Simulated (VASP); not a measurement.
# Lattice of HfRu across functionals and dispersion corrections, part 2 of 3

Aim: relax HfRu at several levels and hold each cell against experiment. LASPH is on for some levels and off for others; the table marks which. The start is a cell from a database of measured crystal structures.

VASP 6.6.1, plane waves and PAW; the level of theory is named at each step.

Still holding for the runs below: The k-mesh is coarse for a metal.

So far. Step 2 (Relaxation with PBEsol): It ends with forces that vanish by symmetry and a pressure of 0.00 GPa. The volume lies -2.6 % from that of the database's start, which holds the thermal and zero-point expansion of its experiment. The conventional cell has a = 3.205 Å.

## (3) Relaxation with LDA

This step: LDA; plane waves and PAW (Hf_pv, Ru_pv) (VASP 6.6.1).

LDA, the lowest rung, knows the local density alone.

File INCAR:

```
SYSTEM = HfRu
PREC = Accurate
ENCUT = 520
EDIFF = 1E-06
NELM = 100
ISMEAR = -1
SIGMA = 0.05
LREAL = .FALSE.
ALGO = Normal
GGA = CA
NBANDS = 18
LORBIT = 11
LWAVE = .FALSE.
LCHARG = .FALSE.
KPAR = 2
IBRION = 2
NSW = 60
ISIF = 3
EDIFFG = -0.01
```

File POSCAR:

```
HfRu
1.0
    3.2330000000      0.0000000000      0.0000000000
    0.0000000000      3.2330000000      0.0000000000
    0.0000000000      0.0000000000      3.2330000000
Hf Ru
1 1
Direct
    0.0000000000      0.0000000000      0.0000000000
    0.5000000000      0.5000000000      0.5000000000
```

File KPOINTS:

```
Automatic mesh
0
Gamma
7 7 7
0 0 0
```

PAW data sets: Hf_pv and Ru_pv (PBE family, release 64).

Run with:

```sh
$ mpirun -np 2 vasp_std
```

The log of the run:

```text
[banner, memory and clock lines left out]
running    2 mpi-ranks, on    1 nodes
 distrk:  each k-point on    1 cores,    2 groups
 distr:  one band on    1 cores,    1 groups

 POSCAR found type information on POSCAR HfRu
 POSCAR found :  2 types and       2 ions
 [... a notice as in an earlier step ...]

 LDA part: xc-table for (Slater(with rela. corr.)+CA(PZ))
 , standard interpolation
 POSCAR, INCAR and KPOINTS ok, starting setup
 FFT: planning ... GRIDC
 FFT: planning ... GRID_SOFT
 FFT: planning ... GRID
 WAVECAR not read
 entering main loop
       N       E                     dE             d eps       ncg     rms          rms(c)
DAV:   1     0.165142170483E+03    0.16514E+03   -0.14048E+04   720   0.135E+03
DAV:   2    -0.200950281156E+02   -0.18524E+03   -0.18229E+03   838   0.378E+02
DAV:   3    -0.241212836520E+02   -0.40263E+01   -0.39922E+01   816   0.513E+01
DAV:   4    -0.241565686188E+02   -0.35285E-01   -0.35268E-01   874   0.477E+00
DAV:   5    -0.241571347837E+02   -0.56616E-03   -0.56615E-03   820   0.533E-01    0.644E+01
DAV:   6    -0.233510646633E+02    0.80607E+00   -0.37074E+00   754   0.136E+01    0.308E+01
DAV:   7    -0.237658462673E+02   -0.41478E+00   -0.86172E+00   764   0.138E+01    0.252E+01
DAV:   8    -0.230039897706E+02    0.76186E+00   -0.49503E+00   744   0.121E+01    0.355E+00
DAV:   9    -0.230010824446E+02    0.29073E-02   -0.86204E-02   772   0.239E+00    0.234E+00
DAV:  11    -0.230001061521E+02   -0.89535E-05   -0.20988E-04   828   0.887E-02    0.379E-02
   1 F= -.23000098E+02 E0= -.22997680E+02  d E =-.230001E+02
 curvature:   0.00 expect dE= 0.000E+00 dE for cont linesearch  0.000E+00
 trial: gam= 0.00000 g(F)=  0.000E+00 g(S)=  0.299E+00 ort = 0.000E+00 (trialstep = 0.100E+01)
 search vector abs. value=  0.299E+00
 bond charge predicted
       N       E                     dE             d eps       ncg     rms          rms(c)
DAV:   1    -0.314403263504E+02   -0.84402E+01   -0.15292E+02   728   0.119E+02    0.533E+01
DAV:   2    -0.267927130788E+02    0.46476E+01   -0.10206E+02   742   0.675E+01    0.308E+01
DAV:   3    -0.231042252348E+02    0.36885E+01   -0.19439E+01   748   0.290E+01    0.622E+00
DAV:   4    -0.228134942738E+02    0.29073E+00   -0.99189E-01   756   0.796E+00    0.448E+00
DAV:   5    -0.227853128126E+02    0.28181E-01   -0.72636E-02   808   0.185E+00    0.337E+00
DAV:   6    -0.227835826184E+02    0.17302E-02   -0.42601E-02   784   0.162E+00    0.106E+00
DAV:   7    -0.227826503618E+02    0.93226E-03   -0.12656E-02   784   0.600E-01    0.338E-01
DAV:   8    -0.227826637114E+02   -0.13350E-04   -0.31142E-04   880   0.142E-01    0.249E-01
DAV:   9    -0.227825771745E+02    0.86537E-04   -0.26088E-04   782   0.764E-02    0.151E-01
DAV:  10    -0.227825721664E+02    0.50081E-05   -0.28530E-05   822   0.344E-02    0.574E-02
DAV:  11    -0.227825722423E+02   -0.75938E-07   -0.12234E-06   420   0.824E-03
   2 F= -.22782572E+02 E0= -.22778332E+02  d E =0.217526E+00
[...]
3 F= -.23048265E+02 E0= -.23045842E+02  d E =-.481664E-01
 curvature:  -0.14 expect dE=-0.114E-03 dE for cont linesearch -0.114E-03
 ZBRENT: interpolating
 opt :   0.3129  next Energy=   -23.048374 (dE=-0.483E-01)
 bond charge predicted
       N       E                     dE             d eps       ncg     rms          rms(c)
DAV:   1    -0.230503032409E+02   -0.20384E-02   -0.31523E-02   732   0.171E+00    0.760E-01
DAV:   2    -0.230503885906E+02   -0.85350E-04   -0.39178E-02   756   0.114E+00    0.650E-01
DAV:   3    -0.230484279514E+02    0.19606E-02   -0.11959E-02   756   0.587E-01    0.647E-02
DAV:   4    -0.230483826429E+02    0.45309E-04   -0.32380E-04   762   0.138E-01    0.334E-02
DAV:   5    -0.230483822860E+02    0.35692E-06   -0.95110E-06   826   0.189E-02
   4 F= -.23048382E+02 E0= -.23045953E+02  d E =-.482840E-01
 curvature:  -0.13 expect dE=-0.141E-05 dE for cont linesearch -0.141E-05
 trial: gam=-0.00588 g(F)=  0.164E-65 g(S)=  0.105E-04 ort = 0.177E-02 (trialstep = 0.863E+00)
 search vector abs. value=  0.468E-09
 reached required accuracy - stopping structural energy minimisation
```

Elapsed: 34 s, on 2 MPI ranks of AMD EPYC 7R43, shared host; peak memory 0.22 GiB.

Parts of OUTCAR (step 3):

```text
The static configuration has the point symmetry O_h .

 Found     20 irreducible k-points:

   NELECT =      24.0000    total number of electrons

 E-fermi :   8.7957

 k-point     1 :       0.0000    0.0000    0.0000
  band No.  band energies     occupation
    ...
      8       3.5322      2.00000
      9       3.5322      2.00000
     10       7.0804      2.00000
     11       7.0804      2.00000
     12       7.0804      2.00000
     13      10.9390      0.00000
     14      10.9390      0.00000
     15      14.7210      0.00000
     16      14.7210      0.00000
     17      14.7210      0.00000
    ...

 k-point     2 :       0.1429    0.0000    0.0000
  band No.  band energies     occupation
    ...
      8       3.7496      2.00000
      9       3.8817      2.00000
     10       7.0341      2.00000
     11       7.0341      2.00000
     12       7.2060      2.00000
     13      10.4070      0.00000
     14      11.1080      0.00000
     15      13.2249      0.00000
     16      13.2249      0.00000
     17      14.4127      0.00000
    ...

  Total       -0.0120389     -0.0120389     -0.0120389      0.0000000      0.0000000     -0.0000000
  in kB       -0.5979111     -0.5979111     -0.5979111      0.0000000      0.0000000     -0.0000000
  external PRESSURE =      -0.5979111 kB  Pullay stress =       0.0000000 kB

  energy-cutoff  :      520.00
  volume of cell :       32.26
      direct lattice vectors                 reciprocal lattice vectors
     3.183370099  0.000000000 -0.000000000     0.314132498 -0.000000000 -0.000000000
     0.000000000  3.183370099 -0.000000000    -0.000000000  0.314132498  0.000000000
     0.000000000  0.000000000  3.183370099     0.000000000  0.000000000  0.314132498

 POSITION                                       TOTAL-FORCE (eV/Angst)
 -----------------------------------------------------------------------------------
      0.00000      0.00000      0.00000        -0.000000      0.000000      0.000000
      1.59169      1.59169      1.59169         0.000000      0.000000      0.000000
 -----------------------------------------------------------------------------------
    total drift:                                0.000000     -0.000000     -0.000000

  FREE ENERGIE OF THE ION-ELECTRON SYSTEM (eV)
  ---------------------------------------------------
  free  energy   TOTEN  =       -23.0483822860 eV

  energy  without entropy=      -23.0435242086  energy(sigma->0) =      -23.04595325

 total charge
# of ion       s       p       d       tot
------------------------------------------
    1        0.412   6.616   1.650   8.678
    2        0.388   6.241   6.162  12.792
--------------------------------------------------
tot          0.801  12.858   7.812  21.470

[... 8 parts as in an earlier step ...]

[... 5 further parts left out ...]
```

The PAW data sets were made with PBE, though LDA sets exist; this is a small mismatch.

Relaxation path:

| step | energy less that of the first step (eV) | largest force (eV/Å) | pressure (GPa) | volume (Å³) |
| --- | --- | --- | --- | --- |
| 1 | 0.0000 | 0.0000 | -9.64 | 33.79 |
| 2 | 0.2175 | 0.0000 | 28.62 | 29.06 |
| 3 | -0.0482 | 0.0000 | -0.52 | 32.33 |
| 4 | -0.0483 | 0.0000 | -0.06 | 32.26 |

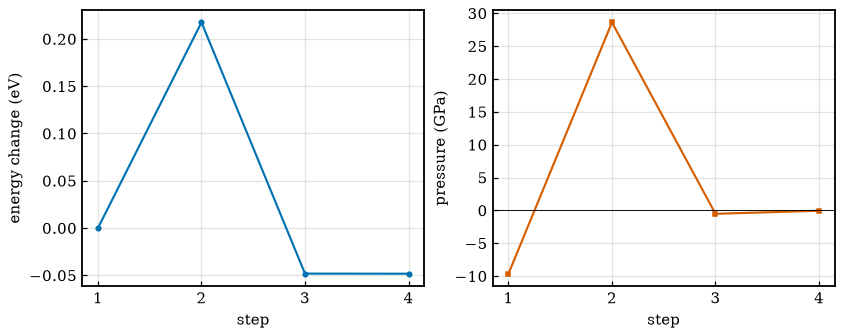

Energy and pressure along the relaxation.

| conventional cell, symmetrised | before | after | change |
| --- | --- | --- | --- |
| a (Å) | 3.233 | 3.183 | -1.5 % |
| b (Å) | 3.233 | 3.183 | -1.5 % |
| c (Å) | 3.233 | 3.183 | -1.5 % |
| volume (Å³/atom) | 16.90 | 16.13 | -4.5 % |

Final coordinates:

```xyz
2
Lattice="3.1834 0.0000 0.0000 0.0000 3.1834 0.0000 0.0000 0.0000 3.1834" Properties=species:S:1:pos:R:3 pbc="T T T"
Hf    0.0000    0.0000    0.0000
Ru    1.5917    1.5917    1.5917
```

This step gave:

```
free energy (TOTEN)             : -23.05 eV
energy at zero smearing         : -23.05 eV
Fermi energy                    : 8.796 eV
pressure                        : -0.05979 GPa
SCF cycles over all ionic steps : 39
```

It ends at 16.13 Å³/atom, -4.5 % from the start, with -0.06 GPa left. The conventional cell has a = 3.183 Å.

## (4) Relaxation with PBE

This step: PBE; plane waves and PAW (Hf_pv, Ru_pv) (VASP 6.6.1).

PBE, the usual starting point, adds the gradient of the density.

INCAR: that of step 3 with these lines changed.

```diff
@@ -9,3 +9,3 @@
 ALGO = Normal
-GGA = CA
+GGA = PE
 NBANDS = 18
```

POSCAR is that of step 3.

KPOINTS is that of step 3.

Run with:

```sh
$ mpirun -np 2 vasp_std
```

The log of the run:

```text
[banner, memory and clock lines left out]
running    2 mpi-ranks, on    1 nodes
[...]
LDA part: xc-table for (Slater+PW92), standard interpolation
 POSCAR, INCAR and KPOINTS ok, starting setup
[...]
entering main loop
       N       E                     dE             d eps       ncg     rms          rms(c)
DAV:   1     0.167872193425E+03    0.16787E+03   -0.14096E+04   720   0.135E+03
DAV:   2    -0.176015609487E+02   -0.18547E+03   -0.18255E+03   828   0.379E+02
DAV:   3    -0.215947378954E+02   -0.39932E+01   -0.39609E+01   818   0.513E+01
DAV:   4    -0.216293234705E+02   -0.34586E-01   -0.34570E-01   870   0.479E+00
[...]
DAV:  11    -0.207558494465E+02    0.64212E-05   -0.14274E-04   782   0.775E-02    0.154E-01
DAV:  12    -0.207558464665E+02    0.29800E-05   -0.26961E-05   790   0.318E-02    0.660E-03
DAV:  13    -0.207558464189E+02    0.47573E-07   -0.15212E-06   596   0.850E-03
   1 F= -.20755846E+02 E0= -.20753639E+02  d E =-.207558E+02
[...]
2 F= -.20749224E+02 E0= -.20747488E+02  d E =0.662211E-02
 trial-energy change:    0.006622  1 .order    0.006361   -0.012837    0.025558
 step:   0.3254(harm=  0.3343)  dis= 0.00000  next Energy=   -20.757926 (dE=-0.208E-02)
[...]
N       E                     dE             d eps       ncg     rms          rms(c)
DAV:   1    -0.209498504386E+02   -0.20063E+00   -0.31032E+00   724   0.166E+01    0.724E+00
DAV:   2    -0.209821352635E+02   -0.32285E-01   -0.42491E+00   746   0.113E+01    0.708E+00
DAV:   3    -0.207626656621E+02    0.21947E+00   -0.12800E+00   754   0.597E+00    0.695E-01
DAV:   4    -0.207576710314E+02    0.49946E-02   -0.34414E-02   756   0.135E+00    0.411E-01
DAV:   5    -0.207577539263E+02   -0.82895E-04   -0.89320E-04   886   0.186E-01    0.417E-01
DAV:   6    -0.207579151457E+02   -0.16122E-03   -0.20363E-04   816   0.882E-02    0.403E-02
DAV:   7    -0.207579156543E+02   -0.50859E-06   -0.19203E-05   908   0.210E-02    0.186E-02
DAV:   8    -0.207579145229E+02    0.11314E-05   -0.14363E-06   448   0.702E-03    0.113E-03
DAV:   9    -0.207579145510E+02   -0.28117E-07   -0.10021E-07   366   0.202E-03
   3 F= -.20757915E+02 E0= -.20755860E+02  d E =-.206813E-02
[...]
reached required accuracy - stopping structural energy minimisation
```

Elapsed: 21 s, on 2 MPI ranks; peak memory 0.21 GiB.

OUTCAR, selected parts (step 4):

```text
  Total        0.0014019      0.0014019      0.0014019      0.0000000      0.0000000     -0.0000000
  in kB        0.0658135      0.0658135      0.0658135      0.0000000      0.0000000     -0.0000000
  external PRESSURE =       0.0658135 kB  Pullay stress =       0.0000000 kB

 POSITION                                       TOTAL-FORCE (eV/Angst)
 -----------------------------------------------------------------------------------
      0.00000      0.00000      0.00000        -0.000000     -0.000000      0.000000
      1.62184      1.62184      1.62184         0.000000      0.000000      0.000000
 -----------------------------------------------------------------------------------
    total drift:                                0.000000      0.000000     -0.000000

  FREE ENERGIE OF THE ION-ELECTRON SYSTEM (eV)
  ---------------------------------------------------
  free  energy   TOTEN  =       -20.7579145510 eV

  energy  without entropy=      -20.7538045089  energy(sigma->0) =      -20.75585953

[... 2 parts as in an earlier step ...]

[... 2 further parts left out ...]
[key lines of the parts left out:]
E-fermi :   8.4801
```

Relaxation path:

| step | energy less that of the first step (eV) | largest force (eV/Å) | pressure (GPa) | volume (Å³) |
| --- | --- | --- | --- | --- |
| 1 | 0.0000 | 0.0000 | 2.00 | 33.79 |
| 2 | 0.0066 | 0.0000 | -3.86 | 34.83 |
| 3 | -0.0021 | 0.0000 | 0.01 | 34.13 |

| conventional cell, symmetrised | before | after | change |
| --- | --- | --- | --- |
| a (Å) | 3.233 | 3.244 | +0.3 % |
| b (Å) | 3.233 | 3.244 | +0.3 % |
| c (Å) | 3.233 | 3.244 | +0.3 % |
| volume (Å³/atom) | 16.90 | 17.06 | +1.0 % |

Final coordinates:

```xyz
2
Lattice="3.2437 0.0000 0.0000 0.0000 3.2437 0.0000 0.0000 0.0000 3.2437" Properties=species:S:1:pos:R:3 pbc="T T T"
Hf    0.0000    0.0000    0.0000
Ru    1.6218    1.6218    1.6218
```

It ends at 17.06 Å³/atom, +1.0 % from the start, with 0.01 GPa left. The conventional cell has a = 3.244 Å.

## (5) Relaxation with r2SCAN

This step: r2SCAN; plane waves and PAW (Hf_pv, Ru_pv) (VASP 6.6.1).

r2SCAN adds the kinetic-energy density, costs more than a GGA and is run with LASPH.

INCAR: that of step 4 with these lines changed.

```diff
@@ -9,3 +9,4 @@
 ALGO = Normal
-GGA = PE
+METAGGA = R2SCAN
+LASPH = .TRUE.
 NBANDS = 18
```

POSCAR is that of step 4.

KPOINTS is that of step 4.

Run with:

```sh
$ mpirun -np 2 vasp_std
```

The log of the run:

```text
[banner, memory and clock lines left out]
running    2 mpi-ranks, on    1 nodes
[...]
[... a notice as in an earlier step ...]

 LDA part: xc-table for (None), standard interpolation
 POSCAR, INCAR and KPOINTS ok, starting setup
[...]
entering main loop
       N       E                     dE             d eps       ncg     rms          rms(c)
DAV:   1     0.116493087175E+03    0.11649E+03   -0.14488E+04   720   0.139E+03
DAV:   2    -0.758149555373E+02   -0.19231E+03   -0.18929E+03   832   0.391E+02
DAV:   3    -0.801416888914E+02   -0.43267E+01   -0.42925E+01   822   0.540E+01
DAV:   4    -0.801826548768E+02   -0.40966E-01   -0.40947E-01   926   0.514E+00
[...]
DAV:  12    -0.723963745181E+02   -0.24629E-04   -0.20502E-04   762   0.115E-01    0.108E-01
DAV:  13    -0.723963672332E+02    0.72849E-05   -0.10850E-05   840   0.263E-02    0.101E-02
DAV:  14    -0.723963672179E+02    0.15284E-07   -0.44128E-07   430   0.533E-03
   1 F= -.72396367E+02 E0= -.72394936E+02  d E =-.723964E+02
[...]
2 F= -.72393409E+02 E0= -.72391726E+02  d E =0.295864E-02
 trial-energy change:    0.002959  1 .order    0.002822   -0.004285    0.009928
 step:   0.2896(harm=  0.3015)  dis= 0.00000  next Energy=   -72.396984 (dE=-0.617E-03)
[...]
N       E                     dE             d eps       ncg     rms          rms(c)
DAV:   1    -0.724657725111E+02   -0.72363E-01   -0.11508E+00   728   0.105E+01    0.466E+00
DAV:   2    -0.724642369770E+02    0.15355E-02   -0.13829E+00   756   0.673E+00    0.366E+00
DAV:   3    -0.723965396807E+02    0.67697E-01   -0.41138E-01   754   0.332E+00    0.374E-01
DAV:   4    -0.723969861419E+02   -0.44646E-03   -0.91742E-03   770   0.719E-01    0.192E-01
DAV:   5    -0.723969151359E+02    0.71006E-04   -0.77609E-04   810   0.166E-01    0.123E-01
DAV:   6    -0.723969440423E+02   -0.28906E-04   -0.70072E-05   948   0.505E-02    0.665E-02
DAV:   7    -0.723969559150E+02   -0.11873E-04   -0.15625E-05   840   0.233E-02    0.213E-02
DAV:   8    -0.723969570321E+02   -0.11172E-05   -0.82710E-07   580   0.461E-03    0.869E-03
DAV:   9    -0.723969576385E+02   -0.60633E-06   -0.11229E-07   390   0.270E-03
   3 F= -.72396958E+02 E0= -.72395469E+02  d E =-.590421E-03
[...]
reached required accuracy - stopping structural energy minimisation
```

It took 2.1 min on 2 MPI ranks; peak memory 0.23 GiB.

(Part 2 of 3 ends here.)

[Lines on the potential files, build, host, timing and source positions are cut from VASP's logs without a mark.]

[Logs are printed without paths, hosts, clocks, repeated set-up lines and the standing remarks that a program may print on its own settings, such as how far it seeks lower states.]

[Hosts, paths, dates, database ids (printed as entryN), source tags and the programs' standing remarks are cut or masked in the printed files.]

[A measured line is paired with the nearest computed mode of its activity, which favours agreement.]

[In band tables of VASP the shares of atoms and orbitals are scaled to a sum of 1 inside the atoms' spheres.]
